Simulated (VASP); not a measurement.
# Where the states of MgF₂ lie

MgF₂, tetragonal, space group P4₂/mnm (No. 136), with a = 4.528 Å and c = 3.002 Å. Calculated in VASP with the LDA functional (a plane-wave cutoff of 520 eV and 10 × 10 × 15 k-points). The cell was relaxed with LDA. Zero is the top of the valence band.

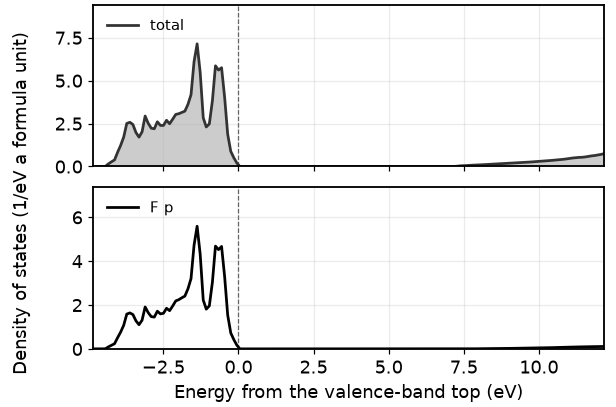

A gap of 7.16 eV parts the filled from the empty states on this mesh. The filled states reach without a break from zero down to about −4.3 eV and hold 12 electrons a formula unit; taken together they are mostly F p (about 75 %). The run's other 4 electrons a formula unit lie deeper. LDA as a rule gives too small a gap, so the measured one is probably larger. Just above the gap the states are so sparse that the curve seems empty up to about 7.5 eV. Shares are parts of the total, and like the curves by orbital they count only what lies inside spheres round the atoms.

The run (VASP, SCF and DOS, LDA, MgF2, 6 atoms, k-mesh 10×10×15, cutoff 520 eV) took 40 s on 2 MPI ranks of Intel Xeon 6975P-C (Granite Rapids), shared host.
